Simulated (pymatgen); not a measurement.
# Two forms of Na₃Hg told apart by their powder lines

Na₃Hg is shown here in two structures: tetragonal I4/mmm with a = 4.902 Å and c = 9.220 Å, and hexagonal P6₃/mmc with a = 6.929 Å and c = 5.443 Å; both cells were computed by DFT. Both X-ray powder patterns were calculated from the crystal structure from 1° to 19° for Ag Kα radiation (0.5609 Å) (kinematic theory, neutral, spherical atoms, B factors of 0.8 to 1.9 Å²). Lines under 2 % of the strongest are left out.

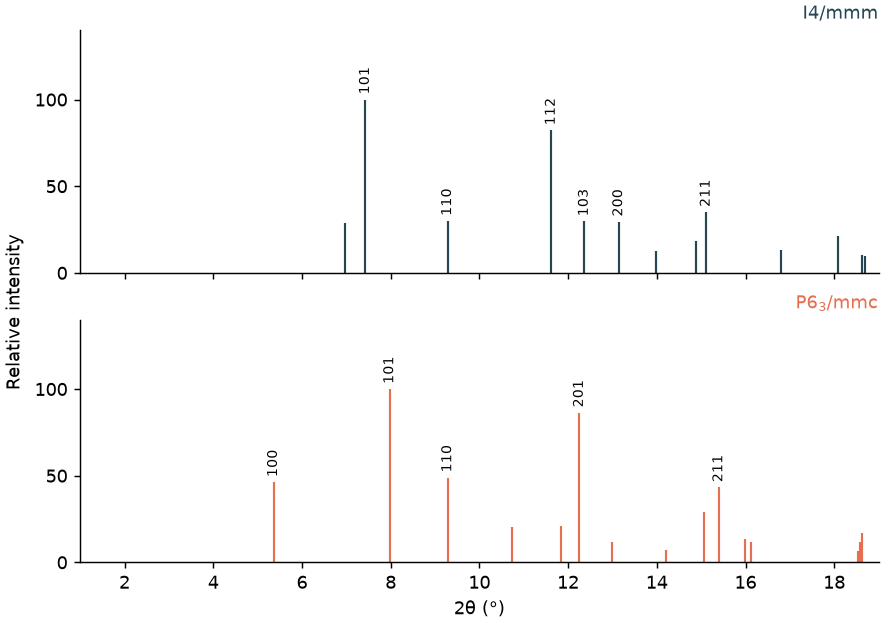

A line at 5.36° (46 %) points to P6₃/mmc: I4/mmm has none within 0.6° of it. The I4/mmm form takes 27.7 Å³ an atom, the P6₃/mmc form 28.3 Å³. The simulation doesn't tell which of the two is stable.

Wall times of the underlying runs (pymatgen, X-ray powder pattern, Na3Hg): 2 runs, 1.5 s each, on 1 thread of Arm Neoverse V1, shared host.
